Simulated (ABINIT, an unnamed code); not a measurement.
# Quasiparticle gap of Sr3AsN (Pm-3m) in ABINIT, part 2 of 3

Wanted: ground state, empty states, screening and self-energy for Sr3AsN (Pm-3m).

ABINIT 10.8.3; PBEsol and many-body steps on it, plane waves. Known limits of the many-body steps: not at the basis limit; screening runs away on this mesh; no spin-orbit coupling; coarse k mesh.

So far. Step 2 (Ground state): The gap is direct, at Γ.

## Step 3: Bands along the symmetry lines

Level of this step: DFT, PBEsol, plane waves, norm-conserving pseudopotentials (ABINIT).

The cheap functional maps the bands first; the places of the edges decide which points the dearer methods must see.

The input, run.abi:

```
acell 3*1.0 Angstrom
rprim 
  5.095669390000 0.000000000000 0.000000000000
  0.000000000000 5.095669390000 0.000000000000
  0.000000000000 0.000000000000 5.095669390000
ntypat 3
znucl 38 33 7
natom 5
typat 1 1 1 2 3
xred 
  0.000000000000 0.500000000000 0.500000000000
  0.500000000000 0.000000000000 0.500000000000
  0.500000000000 0.500000000000 0.000000000000
  0.000000000000 0.000000000000 0.000000000000
  0.500000000000 0.500000000000 0.500000000000
pp_dirpath "pseudos"
pseudos "Sr.upf, As.upf, N.upf"
ecut 44
iscf -2
irdden 1
kptopt 0
nkpt 50
kpt 
  0.00000000 0.00000000 0.00000000
  0.00000000 0.06250000 0.00000000
  0.00000000 0.12500000 0.00000000
  0.00000000 0.18750000 0.00000000
  0.00000000 0.25000000 0.00000000
  0.00000000 0.31250000 0.00000000
  0.00000000 0.37500000 0.00000000
  0.00000000 0.43750000 0.00000000
  0.00000000 0.50000000 0.00000000
  0.06250000 0.50000000 0.00000000
  0.12500000 0.50000000 0.00000000
  0.18750000 0.50000000 0.00000000
  0.25000000 0.50000000 0.00000000
  0.31250000 0.50000000 0.00000000
  0.37500000 0.50000000 0.00000000
  0.43750000 0.50000000 0.00000000
  0.50000000 0.50000000 0.00000000
  0.43750000 0.43750000 0.00000000
  0.37500000 0.37500000 0.00000000
  0.31250000 0.31250000 0.00000000
  0.25000000 0.25000000 0.00000000
  0.18750000 0.18750000 0.00000000
  0.12500000 0.12500000 0.00000000
  0.06250000 0.06250000 0.00000000
  0.00000000 0.00000000 0.00000000
  0.06250000 0.06250000 0.06250000
  0.12500000 0.12500000 0.12500000
  0.18750000 0.18750000 0.18750000
  0.25000000 0.25000000 0.25000000
  0.31250000 0.31250000 0.31250000
  0.37500000 0.37500000 0.37500000
  0.43750000 0.43750000 0.43750000
  0.50000000 0.50000000 0.50000000
  0.43750000 0.50000000 0.43750000
  0.37500000 0.50000000 0.37500000
  0.31250000 0.50000000 0.31250000
  0.25000000 0.50000000 0.25000000
  0.18750000 0.50000000 0.18750000
  0.12500000 0.50000000 0.12500000
  0.06250000 0.50000000 0.06250000
  0.00000000 0.50000000 0.00000000
  0.50000000 0.50000000 0.50000000
  0.50000000 0.50000000 0.43750000
  0.50000000 0.50000000 0.37500000
  0.50000000 0.50000000 0.31250000
  0.50000000 0.50000000 0.25000000
  0.50000000 0.50000000 0.18750000
  0.50000000 0.50000000 0.12500000
  0.50000000 0.50000000 0.06250000
  0.50000000 0.50000000 0.00000000
istwfk *1
nband 36
nbdbuf 2
tolwfr 1e-08
nstep 40
prtwf 0
prtvol 0
indata_prefix "in"
outdata_prefix "out"
tmpdata_prefix "tmp"
```

The run is started by

```
> OMP_NUM_THREADS=1 mpirun -n 4 abinit run.abi > log
```

Numbers of over 12 decimals in the logs are rounded to 6 here.

Output:

```text
.Version 10.8.3 of ABINIT. v10.8.2 released Aug 2026.

 Symmetries : space group Pm -3 m (#221); Bravais cP (primitive cubic)
[... echo of the input left out ...]
== DATASET  1 ==================================================================
-   mpi_nproc: 4, omp_nthreads: 1 (-1 if OMP is not activated)

--- !DatasetInfo
iteration_state: {dtset: 1, }
dimensions: {natom: 5, nkpt: 50, mband: 36, nsppol: 1, nspinor: 1, nspden: 1, mpw: 12533, }
cutoff_energies: {ecut:  44.0, pawecutdg:  -1.0, }
electrons: {nelect:   5.80000000E+01, charge:   0.00000000E+00, occopt:   1.00000000E+00, tsmear:   1.00000000E-02, }

 Real(R)+Recip(G) space primitive vectors, cartesian coordinates (Bohr,Bohr^-1):
 R(1)=  9.6294196  0.0000000  0.0000000  G(1)=  0.1038484  0.0000000  0.0000000
 R(2)=  0.0000000  9.6294196  0.0000000  G(2)=  0.0000000  0.1038484  0.0000000
 R(3)=  0.0000000  0.0000000  9.6294196  G(3)=  0.0000000  0.0000000  0.1038484
 Unit cell volume ucvol=  8.9289488E+02 bohr^3
 Angles (23,13,12)=  9.00000000E+01  9.00000000E+01  9.00000000E+01 degrees

 getcut: wavevector=  0.0000  0.0000  0.0000  ngfft=  60  60  60
         ecut(hartree)=     44.000   => boxcut(ratio)=   2.08670

--- Pseudopotential description ------------------------------------------------
- Sr Generated using ONCVPSP code by D. R. Hamann
- 38.00000  10.00000  180301                  znucl, zion, pspdat
12 -116133 2 -1 1834                          pspcod,pspxc,lmax,lloc,mmax
     nproj     2     2     2
  pspatm : epsatm=   12.48409843
         --- l  ekb(1:nproj) -->
             0    9.951598    0.911603
             1    7.490528    1.680892
             2    3.909932    0.853123
 pspatm: atomic psp has been read  and splines computed

- As Generated using ONCVPSP code by D. R. Hamann
- 33.00000  23.00000  180301                  znucl, zion, pspdat
12 -116133 2 -1 1342                          pspcod,pspxc,lmax,lloc,mmax
     nproj     2     2     2
  pspatm : epsatm=   24.49033745
         --- l  ekb(1:nproj) -->
[...]
pspatm: atomic psp has been read  and splines computed

- N Generated using ONCVPSP code by D. R. Hamann
-  7.00000   5.00000  180301                  znucl, zion, pspdat
12 -116133 1 -1 1058                          pspcod,pspxc,lmax,lloc,mmax
     nproj     2     2     0
  pspatm : epsatm=    5.26508482
         --- l  ekb(1:nproj) -->
[...]
pspatm: atomic psp has been read  and splines computed

--------------------------------------------------------------------------------

================================================================================
 prteigrs : about to open file out_EIG
 Non-SCF case, kpt    1 (  0.00000  0.00000  0.00000), residuals and eigenvalues=
  2.64E-09  1.64E-09  2.67E-09  8.71E-09  7.58E-09  5.61E-09  5.77E-09  3.41E-09
  7.21E-09  7.96E-09  5.07E-09  9.98E-09  2.44E-09  5.12E-09  7.45E-09  3.14E-09
[...]
8.34E-09  9.27E-09  5.40E-09  1.01E-03
[...]
Non-SCF case, kpt   49 (  0.50000  0.50000  0.06250), residuals and eigenvalues=
[...]
Non-SCF case, kpt   50 (  0.50000  0.50000  0.00000), residuals and eigenvalues=
[...]
1.4074E-01  1.8116E-01  1.8116E-01  1.8276E-01  2.0603E-01  3.2867E-01
  3.5095E-01  3.5095E-01  3.5577E-01  3.5577E-01  3.6127E-01  3.8807E-01

--- !ResultsGS
iteration_state: {dtset: 1, }
comment   : Summary of ground state results
lattice_vectors:
- [  9.6294196,   0.0000000,   0.0000000, ]
- [  0.0000000,   9.6294196,   0.0000000, ]
- [  0.0000000,   0.0000000,   9.6294196, ]
lattice_lengths: [   9.62942,    9.62942,    9.62942, ]
lattice_angles: [ 90.000,  90.000,  90.000, ] # degrees, (23, 13, 12)
lattice_volume:   8.9289488E+02
convergence: {deltae:  0.000E+00, res2:  0.000E+00, residm:  9.976E-09, diffor:  0.000E+00, }
etotal    :  -4.18180219E+02
entropy   :   0.00000000E+00
fermie    :   2.37106710E-01
cartesian_stress_tensor: null
pressure_GPa: null
xred      :
- [  0.0000E+00,   5.0000E-01,   5.0000E-01, Sr]
- [  5.0000E-01,   0.0000E+00,   5.0000E-01, Sr]
- [  5.0000E-01,   5.0000E-01,   0.0000E+00, Sr]
- [  0.0000E+00,   0.0000E+00,   0.0000E+00, As]
- [  5.0000E-01,   5.0000E-01,   5.0000E-01,  N]
cartesian_forces: null
force_length_stats: {min: null, max: null, mean: null, }

 Integrated electronic density in atomic spheres:
 ------------------------------------------------
 Atom  Sphere_radius  Integrated_density
[...]
================================================================================

 ----iterations are completed or convergence reached----

 Mean square residual over all n,k,spin=   54.103E-10; max=  99.762E-10
 reduced coordinates (array xred) for    5 atoms
[...]
0.000000000000      0.000000000000      0.000000000000
       0.500000000000      0.500000000000      0.500000000000

 cartesian coordinates (angstrom) at end:
[...]
length scales=  1.889726125908  1.889726125908  1.889726125908 bohr
              =  1.000000000000  1.000000000000  1.000000000000 angstroms
 prteigrs : about to open file out_EIG
 Eigenvalues (hartree) for nkpt=  50  k points:
 kpt#   1, nband= 36, wtk=  1.00000, kpt=  0.0000  0.0000  0.0000 (reduced coord)
[...]
kpt#   2, nband= 36, wtk=  1.00000, kpt=  0.0000  0.0625  0.0000 (reduced coord)
[...]
kpt#   3, nband= 36, wtk=  1.00000, kpt=  0.0000  0.1250  0.0000 (reduced coord)
[...]
kpt#  49, nband= 36, wtk=  1.00000, kpt=  0.5000  0.5000  0.0625 (reduced coord)
[...]
0.35624    0.35624    0.36071    0.38874
 kpt#  50, nband= 36, wtk=  1.00000, kpt=  0.5000  0.5000  0.0000 (reduced coord)
[...]
-0.38720   -0.38720   -0.37973   -0.37680   -0.36608   -0.16011   -0.10444    0.14074
   0.14074    0.18116    0.18116    0.18276    0.20603    0.32867    0.35095    0.35095
   0.35577    0.35577    0.36127    0.38807

== END DATASET(S) ==============================================================
================================================================================

 -outvars: echo values of variables after computation  --------
            nband          36
             nkpt          50
          spgroup         221
 [... the other variables as echoed above ...]

 Calculation completed.
```

This step gave:

```
gap                        : 0.4030 eV
k of the valence top       : 0, 0, 0
k of the conduction bottom : 0, 0, 0
least direct gap           : 0.4030 eV
```

The gap is 0.403 eV, as in the run before at this level.

Electronic bands along the path, in eV, zero at the top of the highest filled band:

```csv
point,band 26,band 27,band 28,band 29,band 30,band 31,band 32,band 33
Γ,-0.89,0.00,0.00,0.00,0.40,0.45,0.45,1.40
X,-1.23,-1.23,-0.54,-0.54,1.74,1.78,2.00,3.07
M,-1.52,-1.52,-1.48,-0.85,2.49,3.10,3.10,3.23
Γ,-0.89,0.00,0.00,0.00,0.40,0.45,0.45,1.40
R,-2.49,-1.43,-1.43,-1.43,2.11,2.11,2.11,2.78
X,-1.23,-1.23,-0.54,-0.54,1.74,1.78,2.00,3.07
jump to R,-2.49,-1.43,-1.43,-1.43,2.11,2.11,2.11,2.78
M,-1.52,-1.52,-1.48,-0.85,2.49,3.10,3.10,3.23
```

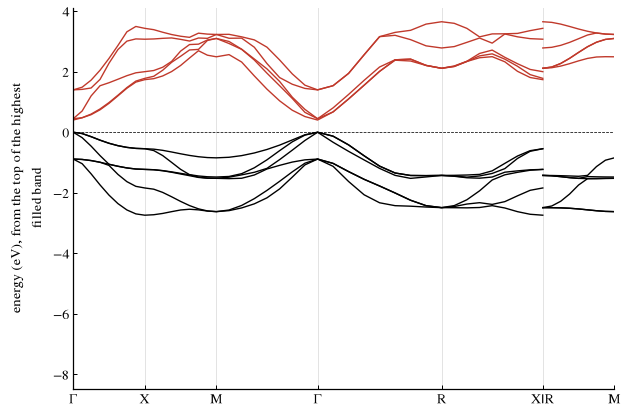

Electronic bands along the path; lines of filled and empty bands in two colours.

## Step 4: Empty states on the mesh, 2×2×2 mesh, 267 bands

The sums over transitions need many empty states on a uniform mesh; this step solves for them.

The input, run.abi:

```
acell 3*1.0 Angstrom
rprim 
  5.095669390000 0.000000000000 0.000000000000
  0.000000000000 5.095669390000 0.000000000000
  0.000000000000 0.000000000000 5.095669390000
ntypat 3
znucl 38 33 7
natom 5
typat 1 1 1 2 3
xred 
  0.000000000000 0.500000000000 0.500000000000
  0.500000000000 0.000000000000 0.500000000000
  0.500000000000 0.500000000000 0.000000000000
  0.000000000000 0.000000000000 0.000000000000
  0.500000000000 0.500000000000 0.500000000000
pp_dirpath "pseudos"
pseudos "Sr.upf, As.upf, N.upf"
ecut 44
ngkpt 2 2 2
nshiftk 1
shiftk 0 0 0
kptopt 1
chksymbreak 0
iscf -2
irdden 1
istwfk *1
nband 267
nbdbuf 24
tolwfr 1e-09
nstep 60
prtvol 0
indata_prefix "in"
outdata_prefix "out"
tmpdata_prefix "tmp"
```

Output:

```text
.Version 10.8.3 of ABINIT. v10.8.2 released Aug 2026.

 Symmetries : space group Pm -3 m (#221); Bravais cP (primitive cubic)
[... echo of the input left out ...]
== DATASET  1 ==================================================================
-   mpi_nproc: 4, omp_nthreads: 1 (-1 if OMP is not activated)

--- !DatasetInfo
iteration_state: {dtset: 1, }
dimensions: {natom: 5, nkpt: 4, mband: 267, nsppol: 1, nspinor: 1, nspden: 1, mpw: 12533, }
cutoff_energies: {ecut:  44.0, pawecutdg:  -1.0, }
electrons: {nelect:   5.80000000E+01, charge:   0.00000000E+00, occopt:   1.00000000E+00, tsmear:   1.00000000E-02, }

 Real(R)+Recip(G) space primitive vectors, cartesian coordinates (Bohr,Bohr^-1):
 R(1)=  9.6294196  0.0000000  0.0000000  G(1)=  0.1038484  0.0000000  0.0000000
 R(2)=  0.0000000  9.6294196  0.0000000  G(2)=  0.0000000  0.1038484  0.0000000
 R(3)=  0.0000000  0.0000000  9.6294196  G(3)=  0.0000000  0.0000000  0.1038484
 Unit cell volume ucvol=  8.9289488E+02 bohr^3
 Angles (23,13,12)=  9.00000000E+01  9.00000000E+01  9.00000000E+01 degrees

 getcut: wavevector=  0.0000  0.0000  0.0000  ngfft=  60  60  60
         ecut(hartree)=     44.000   => boxcut(ratio)=   2.08670

--- Pseudopotential description ------------------------------------------------
- Sr Generated using ONCVPSP code by D. R. Hamann
- 38.00000  10.00000  180301                  znucl, zion, pspdat
12 -116133 2 -1 1834                          pspcod,pspxc,lmax,lloc,mmax
     nproj     2     2     2
  pspatm : epsatm=   12.48409843
         --- l  ekb(1:nproj) -->
             0    9.951598    0.911603
             1    7.490528    1.680892
             2    3.909932    0.853123
 pspatm: atomic psp has been read  and splines computed

- As Generated using ONCVPSP code by D. R. Hamann
- 33.00000  23.00000  180301                  znucl, zion, pspdat
12 -116133 2 -1 1342                          pspcod,pspxc,lmax,lloc,mmax
     nproj     2     2     2
  pspatm : epsatm=   24.49033745
         --- l  ekb(1:nproj) -->
[...]
pspatm: atomic psp has been read  and splines computed

- N Generated using ONCVPSP code by D. R. Hamann
-  7.00000   5.00000  180301                  znucl, zion, pspdat
12 -116133 1 -1 1058                          pspcod,pspxc,lmax,lloc,mmax
     nproj     2     2     0
  pspatm : epsatm=    5.26508482
         --- l  ekb(1:nproj) -->
[...]
pspatm: atomic psp has been read  and splines computed

--------------------------------------------------------------------------------

================================================================================
 prteigrs : about to open file out_EIG
 Non-SCF case, kpt    1 (  0.00000  0.00000  0.00000), residuals and eigenvalues=
  7.47E-10  1.63E-10  2.04E-10  1.46E-10  2.69E-10  3.33E-10  6.58E-10  9.05E-11
  5.93E-11  9.46E-11  4.60E-11  5.94E-11  2.08E-10  3.15E-10  4.06E-10  2.13E-10
  4.49E-10  5.77E-10  3.47E-10  4.31E-10  5.30E-10  9.83E-10  2.36E-10  1.80E-10
[...]
-6.5207E+00 -4.4449E+00 -4.4449E+00 -4.4449E+00 -1.0446E+00 -1.0397E+00
 -1.0397E+00 -1.0322E+00 -1.0322E+00 -1.0322E+00 -1.0321E+00 -1.0321E+00
 -3.9801E-01 -3.9801E-01 -3.9801E-01 -3.8475E-01 -3.8475E-01 -3.8475E-01
[...]
2.8311E+00  2.8677E+00  2.8677E+00  2.8677E+00  2.8746E+00  2.8807E+00
  2.8807E+00  2.8807E+00  2.8956E+00  2.8956E+00  2.9191E+00  2.9191E+00
[...]
prteigrs : prtvol=0 or 1, do not print more k-points.

--- !ResultsGS
iteration_state: {dtset: 1, }
comment   : Summary of ground state results
lattice_vectors:
- [  9.6294196,   0.0000000,   0.0000000, ]
- [  0.0000000,   9.6294196,   0.0000000, ]
- [  0.0000000,   0.0000000,   9.6294196, ]
lattice_lengths: [   9.62942,    9.62942,    9.62942, ]
lattice_angles: [ 90.000,  90.000,  90.000, ] # degrees, (23, 13, 12)
lattice_volume:   8.9289488E+02
convergence: {deltae:  0.000E+00, res2:  0.000E+00, residm:  9.883E-10, diffor:  0.000E+00, }
etotal    :  -4.18180219E+02
entropy   :   0.00000000E+00
fermie    :   2.37106710E-01
cartesian_stress_tensor: null
pressure_GPa: null
xred      :
- [  0.0000E+00,   5.0000E-01,   5.0000E-01, Sr]
- [  5.0000E-01,   0.0000E+00,   5.0000E-01, Sr]
- [  5.0000E-01,   5.0000E-01,   0.0000E+00, Sr]
- [  0.0000E+00,   0.0000E+00,   0.0000E+00, As]
- [  5.0000E-01,   5.0000E-01,   5.0000E-01,  N]
cartesian_forces: null
force_length_stats: {min: null, max: null, mean: null, }

 Integrated electronic density in atomic spheres:
 ------------------------------------------------
 Atom  Sphere_radius  Integrated_density
[...]
================================================================================

 ----iterations are completed or convergence reached----

 Mean square residual over all n,k,spin=   33.827E-11; max=  98.830E-11
 reduced coordinates (array xred) for    5 atoms
[...]
0.500000000000      0.500000000000      0.500000000000

 cartesian coordinates (angstrom) at end:
    1      0.000000     2.547835     2.547835
    2      2.547835     0.000000     2.547835
    3      2.547835     2.547835     0.000000
    4      0.000000     0.000000     0.000000
    5      2.547835     2.547835     2.547835
 length scales=  1.889726125908  1.889726125908  1.889726125908 bohr
              =  1.000000000000  1.000000000000  1.000000000000 angstroms
 prteigrs : about to open file out_EIG
 Eigenvalues (hartree) for nkpt=   4  k points:
 kpt#   1, nband=267, wtk=  0.12500, kpt=  0.0000  0.0000  0.0000 (reduced coord)
[...]
2.82459    2.82459    2.83108    2.83108    2.83108    2.86775    2.86775    2.86775
   2.87459    2.88066    2.88066    2.88066    2.89557    2.89557    2.91915    2.91915
   2.97184    3.03850    3.09040
 prteigrs : prtvol=0 or 1, do not print more k-points.

== END DATASET(S) ==============================================================
================================================================================

 -outvars: echo values of variables after computation  --------
            nband         267
             nkpt           4
          spgroup         221
 [... the other variables as echoed above ...]

 Calculation completed.
```

This step gave:

```yaml
gap: 0.4030 eV
k_of_the_valence_top: 0, 0, 0
k_of_the_conduction_bottom: 0, 0, 0
least_direct_gap: 0.4030 eV
k_points_computed: 4
lowest_point_of_the_top_converged_band_above_the_valence_top: 69.5428 eV
```

On this mesh the gap is 0.403 eV.

## Step 5: Screening, 2×2×2 mesh, 243 bands, screening to 176.9 eV

The RPA dielectric matrix is built and inverted for each q.

This step: RPA screening on PBEsol, plane waves, norm-conserving pseudopotentials.

Edit run.abi of step 4 so:

```diff
@@ -23,10 +23,11 @@
 chksymbreak 0
-iscf -2
-irdden 1
 istwfk *1
-nband 267
-nbdbuf 24
-tolwfr 1e-09
-nstep 60
-prtvol 0
+occopt 1
+irdwfk 1
+optdriver 3
+nband 243
+ecuteps 6.5
+inclvkb 2
+awtr 1
+symchi 1
 indata_prefix "in"
```

Output:

```text
.Version 10.8.3 of ABINIT. v10.8.2 released Aug 2026.

 Symmetries : space group Pm -3 m (#221); Bravais cP (primitive cubic)
[... echo of the input left out ...]
== DATASET  1 ==================================================================
-   mpi_nproc: 4, omp_nthreads: 1 (-1 if OMP is not activated)

--- !DatasetInfo
iteration_state: {dtset: 1, }
dimensions: {natom: 5, nkpt: 4, mband: 243, nsppol: 1, nspinor: 1, nspden: 1, mpw: 12533, }
cutoff_energies: {ecut:  44.0, pawecutdg:  -1.0, }
electrons: {nelect:   5.80000000E+01, charge:   0.00000000E+00, occopt:   1.00000000E+00, tsmear:   1.00000000E-02, }

 SCREENING: Calculation of the susceptibility and dielectric matrices

 Based on a program developped by R.W. Godby, V. Olevano, G. Onida, and L. Reining.
 Incorporated in ABINIT by V. Olevano, G.-M. Rignanese, and M. Torrent.
.Using double precision arithmetic ; gwpc =  8

[... cell and pseudopotentials left out ...]
--------------------------------------------------------------------------------

 ==== K-mesh for the wavefunctions ====
 Number of points in the irreducible wedge :     4
[... list of points left out ...]
 Together with 48 symmetry operations and time-reversal symmetry
 yields     8 points in the full Brillouin Zone.

 ==== Q-mesh for the screening function ====
 Number of points in the irreducible wedge :     4
[... list of points left out ...]
 Together with 48 symmetry operations and time-reversal symmetry
 yields     8 points in the full Brillouin Zone.

 setmesh: FFT mesh size selected  =    40x   40x   40
          total number of points  =        64000

 vcoul_init : cutoff-mode = AUXILIARY_FUNCTION
 q-points for optical limit:   1
     1)      0.000010    0.000020    0.000030

- screening: taking advantage of time-reversal symmetry
- Maximum band index for partially occupied states nbvw = 29
- Remaining bands to be divided among processors   nbcw = 214
- Number of bands treated by each node ~53

 Number of electrons calculated from density =   58.0000; Expected =   58.0000
 average of density, n =  0.064957
 r_s =    1.5432
 omega_plasma =   24.5850 [eV]

 calculating chi0 at frequencies [eV] :
  1    0.000000E+00    0.000000E+00
  2    0.000000E+00    2.458496E+01

--------------------------------------------------------------------------------
  q-point number  1        q = ( 0.000000, 0.000000, 0.000000) [r.l.u.]
--------------------------------------------------------------------------------
[... chi0 elements left out ...]
 For q-point:  0.000010 0.000020 0.000030
  dielectric constant = 173.5462
  dielectric constant without local fields = 191.5601

  Average fulfillment of the sum rule on Im[epsilon] for q-point    1 :     62.43  [%]
[... wings left out ...]
  q-point number  2        q = ( 0.500000, 0.000000, 0.000000) [r.l.u.]
--------------------------------------------------------------------------------
[... chi0 elements left out ...]
  Average fulfillment of the sum rule on Im[epsilon] for q-point    2 :     65.59  [%]

 [... 2 further q-points ...]
```

Numbers from this step:

```
ε∞ with local fields, on this mesh, along the program's q direction : 173.5
the same without local fields                                       : 191.6
plasma frequency                                                    : 24.59 eV
plane waves in the screening matrix                                 : 739
```

Local fields lower ε∞ by 9 %. The value itself is an artefact of the mesh, where one narrow direct gap carries too much weight.

[end of part 2 of 3]

[Paths, hosts, dates, memory and timing lines, banners, echoed tables and standing remarks are left out of the program output.]

[Logs are printed without paths, hosts, clocks, repeated set-up lines and the standing remarks that a program may print on its own settings, such as how far it seeks lower states.]

[Runs of the session that timed out or met a known fault of the program may be left out.]

[Hosts, paths, dates, database ids (printed as entryN), source tags and the programs' standing remarks are cut or masked in the printed files.]

[G0W0 gaps are taken among the corrected bands and points alone; a level outside them can change the order at an edge.]

[Where the unnamed code stands beside ABINIT at settings called matched, ABINIT's density can come from a denser mesh and the files from another edition; pairs whose starting gaps differed by over 0.03 eV were left out, so agreement reads better than it is.]
